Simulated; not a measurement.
# Single-point calculation of CH5BTe

The run: single-point calculation of CH5BTe, SMILES B[Te]C. Method and program: RKS wB97M-V/def2-TZVPP.

The geometry is a minimum found at another level. The geometry comes from this level: PBE0-D4/def2-TZVP.

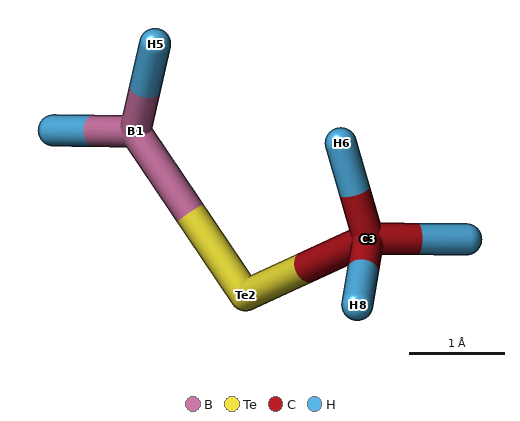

Figure 1. The input geometry (stick view, seen at a tilt; atoms are numbered from 1 in the order of the input).

## Input
```yaml
crystal:
  periodic: [false, false, false]
  atoms:
    - {symbol: B, position_ang: [-0.639028, 1.333407, -1.021595]}
    - {symbol: Te, position_ang: [-1.338907, -0.047335, 0.375810]}
    - {symbol: C, position_ang: [0.499278, -1.057533, 0.812052]}
    - {symbol: H, position_ang: [-1.434006, 2.086725, -1.491293]}
    - {symbol: H, position_ang: [0.516610, 1.341527, -1.316172]}
    - {symbol: H, position_ang: [1.283019, -0.591859, 0.218907]}
    - {symbol: H, position_ang: [0.397506, -2.108064, 0.548977]}
    - {symbol: H, position_ang: [0.715529, -0.956868, 1.873314]}
basis:
  gaussian: {orbitals: def2-TZVPP}
hamiltonian: {xc: {name: wB97M-V}}
```

Run on 2 threads of Intel Xeon, 15 GiB of memory available, shared host.

Launched with:
```bash
dft run in.yaml --threads 2 --pin off --events-out ev --progress --plain --max-ram 4352MiB
```

## Output
```
Functional definition: wB97M-V
  name "wB97M-V"
  cite "Mardirossian & Head-Gordon, J. Chem. Phys. 144, 214110 (2016) doi:10.1063/1.4952647"
  cite "Becke, J. Chem. Phys. 107, 8554 (1997) doi:10.1063/1.475007"
  cite "Vydrov & Van Voorhis, J. Chem. Phys. 133, 244103 (2010) doi:10.1063/1.3521275"
  # Of w^i u^j: cxij and so on, Table III.
  parameter omega = 0.3/bohr
  parameter cx = 0.15
  parameter cx01 = 1.007
  parameter cx10 = 0.259
  parameter css00 = 0.443
  parameter css04 = -1.437
  parameter css10 = -4.535
  parameter css20 = -3.390
  parameter css43 = 4.278
  parameter cos00 = 1.000
  parameter cos10 = 1.358
  parameter cos20 = 2.924
  parameter cos21 = -8.812
  parameter cos60 = -1.390
  parameter cos61 = 9.142
  parameter b = 6.0
  parameter c = 0.01
  gx(w, u) = 1 - cx + cx01*u + cx10*w
  gss(w, u) = css00 + css04*u^4 + css10*w + css20*w^2 + css43*w^4*u^3
  gos(w, u) = cos00 + cos10*w + (cos20 + cos21*u)*w^2 + (cos60 + cos61*u)*w^6
  exchange = spin_sum(e_x_unif_sr(omega)*gx(b97_w, b97_u_x)) + cx*exact_x_sr(omega) + exact_x_lr(omega)
  correlation = spin_sum(e_c_pw_mod_same_spin*gss(b97_w, b97_u_same))
      + integral(e_c_pw_mod_opposite_spin*gos(b97_w_opposite, b97_u_opposite)) + vv10(b, c)
1055 factors; their error is unknown
272 factors; integrals over basis functions are off by at most 1.2e-5 eV
mean field evaluation 1: about -9084.0636 eV, gradient 3.3e1 eV
mean field evaluation 2: about -9084.9143 eV, gradient 2.6e1 eV
mean field evaluation 4: about -9086.5488 eV, gradient 1.1e0 eV
mean field evaluation 8: about -9086.5603 eV, gradient 4.3e-2 eV
mean field evaluation 16: about -9086.5851 eV, gradient 1.4e-4 eV
mean field -9086.58507929 eV, -333.9258425553 hartree, gradient 5.4e-5 eV, S^2 0.000000; 0 other end points of the search recorded, 0 dependent functions left out
reference -9086.58512793 eV, -333.9258443428 hartree; 20, 20 occupied and 162, 162 virtual orbitals, 1055 factors
Total energy: -9086.58512793 eV, -333.9258443428 hartree
```

## Key numbers

```csv
quantity,value
outcome,converged
total energy,−9086.5851 eV
SCF solution under orbital rotations,stable
wall time,5.5 s (CPU time 11 s)
peak memory,0.5 GiB
```
